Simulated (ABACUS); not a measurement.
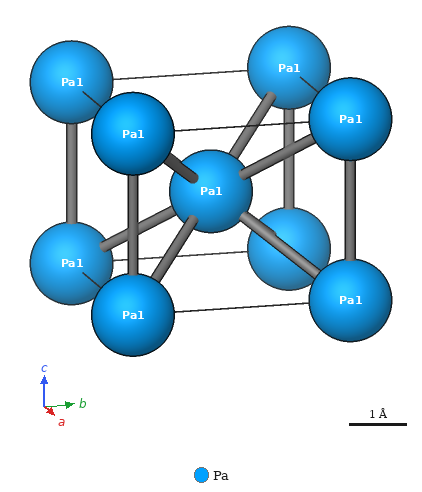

*The structure as given in the input (ball-and-stick view of the cell 2 times as large as that of the calculation, set on its symmetry axes, seen slightly off an axis; atoms are numbered from 1 in the order of the input).*

Near neighbours in the crystal (not all of them lie inside the picture): Pa has 10 Pa at 3.26 to 3.28 Å.

Band-structure run of Pa (part 1 of 2)

The run: band-structure run of Pa (I4/mmm, 1 atom in the cell). Method and program: Kohn-Sham DFT of a periodic cell, PBE with D3(BJ), spin-orbit coupling, PseudoDojo NC FR 0.4 PBE standard, unnamed-code NC actinides, no spin polarisation (ABACUS 3.10.1).

The structure derives from an entry of the Crystallography Open Database. It belongs to a series of runs on one base structure; here: bands on the converged density.

Input:
```
INPUT_PARAMETERS
suffix              Pa
calculation         nscf
basis_type          lcao
pseudo_dir          ./
orbital_dir         ./
symmetry            -1
dft_functional      pbe
ecutwfc             100.0
pseudo_rcut         7
nspin               4
nbands              44
ks_solver           genelpa
smearing_method     mp
smearing_sigma      0.01469973
scf_thr             1e-07
scf_nmax            100
mixing_type         broyden
mixing_beta         0.4
noncolin            0
lspinorb            1
vdw_method          d3_bj
init_chg            file
out_band            1
```

File STRU:
```
ATOMIC_SPECIES
Pa 231.0359 Pa.upf

NUMERICAL_ORBITAL
Pa_confined-atom_8au_3s2p3d2f.orb

LATTICE_CONSTANT
1.8897261246

LATTICE_VECTORS
-1.9883253300 1.9883253300 1.6403050748
1.9883253300 -1.9883253300 1.6403050748
1.9883253300 1.9883253300 -1.6403050748

ATOMIC_POSITIONS
Direct

Pa
0.0
1
0.0000000000 0.0000000000 0.0000000000 1 1 1
```

File KPT:
```
K_POINTS
11
Line
0.00000000 0.00000000 0.00000000 10 // G
0.00000000 0.00000000 0.50000000 10 // X
-0.50000000 0.50000000 0.50000000 10 // M
0.00000000 0.00000000 0.00000000 10 // G
0.42014311 0.42014311 -0.42014311 10 // Z
0.25000000 0.25000000 0.25000000 10 // P
0.00000000 0.50000000 0.00000000 10 // N
-0.42014311 0.57985689 0.42014311 10 // Z1
-0.50000000 0.50000000 0.50000000 1 // M
0.00000000 0.00000000 0.50000000 10 // X
0.25000000 0.25000000 0.25000000 1 // P
```

Hardware: 4 threads of Intel Xeon @ 3.00GHz (Skylake/Cascade Lake), 12 GiB of memory available, shared host.

Run as:
```bash
OMP_NUM_THREADS=1 mpirun -np 4 abacus > log
```

What the program printed:
```
ABACUS v3.10.1

               Atomic-orbital Based Ab-initio Computation at UStc

 ------------------------------------------------------------------------------------

 READING GENERAL INFORMATION
                           global_out_dir = OUT.Pa/
                           global_in_card = INPUT
                               pseudo_dir = ./
                              orbital_dir = ./
                                    DSIZE = 4
                                    GSIZE = 1

 READING UNITCELL INFORMATION
                                    ntype = 1
                  lattice constant (Bohr) = 1.88973
              lattice constant (Angstrom) = 1

 READING ATOM TYPE 1
                               atom label = Pa
                      L=0, number of zeta = 3
                      L=1, number of zeta = 2
                      L=2, number of zeta = 3
                      L=3, number of zeta = 2
             number of atom for this type = 1
               magnetization of element 1 = [ 0, 0, 0 ]

                        TOTAL ATOM NUMBER = 1
DIRECT COORDINATES
    atom                   x                   y                   z     mag                  vx                  vy                  vz
taud_Pa1            0.0000000000        0.0000000000        0.0000000000  0.0000        0.0000000000        0.0000000000        0.0000000000

                          Volume (Bohr^3) = 175.048
                             Volume (A^3) = 25.9393

 Lattice vectors: (Cartesian coordinate: in unit of a_0)
             -1.98833            +1.98833            +1.64031
             +1.98833            -1.98833            +1.64031
             +1.98833            +1.98833            -1.64031
 Reciprocal vectors: (Cartesian coordinate: in unit of 2 pi/a_0)
                   +0           +0.251468           +0.304821
            +0.251468                  +0           +0.304821
            +0.251468           +0.251468                  +0
 The esolver type has been set to : ksdft_lcao

                PAO radial cut off (Bohr) = 7

 Read in pseudopotential file is Pa.upf
                     pseudopotential type = NC
          exchange-correlation functional = PBE
                 nonlocal core correction = 1
                        valence electrons = 23
                                     lmax = 3
                           number of zeta = 10
                     number of projectors = 14
                           L of projector = 0
                           L of projector = 0
                           L of projector = 1
                           L of projector = 1
                           L of projector = 1
                           L of projector = 1
                           L of projector = 2
                           L of projector = 2
                           L of projector = 2
                           L of projector = 2
                           L of projector = 3
                           L of projector = 3
                           L of projector = 3
                           L of projector = 3
     initial pseudo atomic orbital number = 44

 SETUP THE ELECTRONS NUMBER
            electron number of element Pa = 23
      total electron number of element Pa = 23
            AUTOSET number of electrons:  = 23
                           occupied bands = 23
                                   NLOCAL = 76
                                   NBANDS = 44
                                   NBANDS = 44
                                   NLOCAL = 76

%%%%%%%%%%%%%%%%%%%%%%%%%%%%%%%%%%%%%%%%%%%%%%%%%%%%%%%%%%%%%%%%%%%%%%%%%%%%%%%%%%%%%%%%%%%%%%%%%%%%%%%%%%
 Warning: the number of valence electrons in pseudopotential > 5 for Pa: [Rn] 5f2 6d1 7s2
 Pseudopotentials with additional electrons can yield (more) accurate outcomes, but may be less efficient.
 If you're confident that your chosen pseudopotential is appropriate, you can safely ignore this warning.
%%%%%%%%%%%%%%%%%%%%%%%%%%%%%%%%%%%%%%%%%%%%%%%%%%%%%%%%%%%%%%%%%%%%%%%%%%%%%%%%%%%%%%%%%%%%%%%%%%%%%%%%%%

 SETUP THE PLANE WAVE BASIS
 energy cutoff for charge/potential (unit:Ry) = 400
            fft grid for charge/potential = [ 40, 40, 40 ]
                        fft grid division = [ 5, 5, 5 ]
        big fft grid for charge/potential = [ 8, 8, 8 ]
                                     nbxx = 128
                                     nrxx = 16000

 SETUP PLANE WAVES FOR CHARGE/POTENTIAL
                    number of plane waves = 23615
                         number of sticks = 1047

 PARALLEL PW FOR CHARGE/POTENTIAL
     PROC   COLUMNS(POT)             PW
        1            262           5904
        2            261           5903
        3            262           5904
        4            262           5904
 --------------- sum -------------------
        4           1047          23615
                            number of |g| = 1243
                                  max |g| = 36.1808
                                  min |g| = 0.156152

----------- Double Check Mixing Parameters Begin ------------
mixing_type: broyden
mixing_beta: 0.4
mixing_gg0: 1
mixing_gg0_min: 0.1
mixing_beta_mag: 1.6
mixing_gg0_mag: 0
mixing_ndim: 8
----------- Double Check Mixing Parameters End ------------

 SETUP K-POINTS
                                    nspin = 4
                                   nkstot = 92
K-POINTS DIRECT COORDINATES
 KPOINTS    DIRECT_X    DIRECT_Y    DIRECT_Z  WEIGHT
       1  0.00000000  0.00000000  0.00000000  1.0000
       2  0.00000000  0.00000000  0.05000000  1.0000
       3  0.00000000  0.00000000  0.10000000  1.0000
       4  0.00000000  0.00000000  0.15000000  1.0000
       5  0.00000000  0.00000000  0.20000000  1.0000
       6  0.00000000  0.00000000  0.25000000  1.0000
       7  0.00000000  0.00000000  0.30000000  1.0000
       8  0.00000000  0.00000000  0.35000000  1.0000
       9  0.00000000  0.00000000  0.40000000  1.0000
      10  0.00000000  0.00000000  0.45000000  1.0000
      11  0.00000000  0.00000000  0.50000000  1.0000
      12 -0.05000000  0.05000000  0.50000000  1.0000
      13 -0.10000000  0.10000000  0.50000000  1.0000
      14 -0.15000000  0.15000000  0.50000000  1.0000
      15 -0.20000000  0.20000000  0.50000000  1.0000
      16 -0.25000000  0.25000000  0.50000000  1.0000
      17 -0.30000000  0.30000000  0.50000000  1.0000
      18 -0.35000000  0.35000000  0.50000000  1.0000
      19 -0.40000000  0.40000000  0.50000000  1.0000
      20 -0.45000000  0.45000000  0.50000000  1.0000
      21 -0.50000000  0.50000000  0.50000000  1.0000
      22 -0.45000000  0.45000000  0.45000000  1.0000
      23 -0.40000000  0.40000000  0.40000000  1.0000
      24 -0.35000000  0.35000000  0.35000000  1.0000
      25 -0.30000000  0.30000000  0.30000000  1.0000
      26 -0.25000000  0.25000000  0.25000000  1.0000
      27 -0.20000000  0.20000000  0.20000000  1.0000
      28 -0.15000000  0.15000000  0.15000000  1.0000
      29 -0.10000000  0.10000000  0.10000000  1.0000
      30 -0.05000000  0.05000000  0.05000000  1.0000
[... 62 further k points ...]

           k-point number in this process = 92
       minimum distributed K point number = 92

[... K-POINTS CARTESIAN COORDINATES: 92 rows ...]

[... K-POINTS DIRECT COORDINATES: 92 rows ...]

 SETUP PLANE WAVES FOR WAVE FUNCTIONS
     energy cutoff for wavefunc (unit:Ry) = 100
              fft grid for wave functions = [ 40, 40, 40 ]
                    number of plane waves = 3767
                         number of sticks = 313

 PARALLEL PW FOR WAVE FUNCTIONS
     PROC   COLUMNS(POT)             PW
        1             78            941
        2             78            941
        3             78            943
        4             79            942
 --------------- sum -------------------
        4            313           3767

 SET NONLOCAL PSEUDOPOTENTIAL PROJECTORS
 max number of nonlocal projetors among all species is 14

 -------------------------------------------
 NONSELF-CONSISTENT
 -------------------------------------------

DFT-D3 Dispersion correction parameters autoset
----------------------------------
 Parameters  Original   Autoset
----------------------------------
         s6    default     1.0000
         s8    default     0.7875
         a1    default     0.4289
         a2    default     4.4407
----------------------------------
XC functional: pbe

 SETUP SEARCHING RADIUS FOR PROGRAM TO SEARCH ADJACENT ATOMS
                  longest orb rcut (Bohr) = 8
   longest nonlocal projector rcut (Bohr) = 2.18
                     search radius (Bohr) = 20.4
              searching radius is (Bohr)) = 20.4
         searching radius unit is (Bohr)) = 1.89
                         PeriodicBoundary = 1
                        Radius(unit:lat0) = 10.8
                                   glayer = [ 6, 6, 5 ]
                             glayer_minus = [ 5, 5, 4 ]

Find the coordinate range of the input atom(unit:lat0).
                                  min_tau = [ -27.8, -27.8, -23 ]
                                  max_tau = [ 27.8, 27.8, 23 ]
                                BoxNumber = [ 11, 11, 9 ]

 SETUP EXTENDED REAL SPACE GRID FOR GRID INTEGRATION
                          real space grid = [ 40, 40, 40 ]
                 big cell numbers in grid = [ 8, 8, 8 ]
             meshcell numbers in big cell = [ 5, 5, 5 ]
                        extended fft grid = [ 14, 14, 13 ]
                dimension of extened grid = [ 37, 37, 35 ]
                            UnitCellTotal = 125
              Atom number in sub-FFT-grid = 1
    Local orbitals number in sub-FFT-grid = 76
                                ParaV.nnr = 163172
                                 init_chg = file
 try to read charge from file
 Read in the charge density: OUT.Pa//Pa-CHARGE-DENSITY.restart

 LCAO ALGORITHM --------------- ION=   1  ELEC=   1--------------------------------
[... levels at 92 k points of this process ...]

total magnetism (Bohr mag/cell)	-1.29086e-13	6.74969e-14	3.37675e-13
       absolute magnetism (Bohr mag/cell) = 7.01584e-13

 Density error is 0.00000000000
----------------------------------------------------------
     Energy           Rydberg                 eV
----------------------------------------------------------
 E_KohnSham     -387.0968713789      -5266.7231287258
 E_KS(sigma->0) -387.0969234863      -5266.7238376841
 E_Harris       -387.0968713789      -5266.7231287258
 E_band         -41.4946843173       -564.5641434267
 E_one_elec     -145.8109936788      -1983.8603450738
 E_Hartree      72.7856632870        990.2997534124
 E_xc           -41.2700352750       -561.5076364004
 E_Ewald        -272.7408457677      -3710.8295797800
 E_entropy(-TS) 0.0001563224         0.0021268750
 E_descf        0.0000000000         0.0000000000
 E_vdwD3        -0.0608162668        -0.8274477589
 E_exx          0.0000000000         0.0000000000
 E_Fermi        1.7287689379         23.5211080803
----------------------------------------------------------

 charge density convergence is achieved
 final etot is -5266.7231287 eV
 EFERMI = 23.521108080 eV
```

Hardware: the PBE+D3(BJ) band structure with spin-orbit coupling behind this, on 4 MPI ranks of Intel Xeon Platinum 8223CL (Skylake/Cascade Lake). The machine was shared with other jobs.
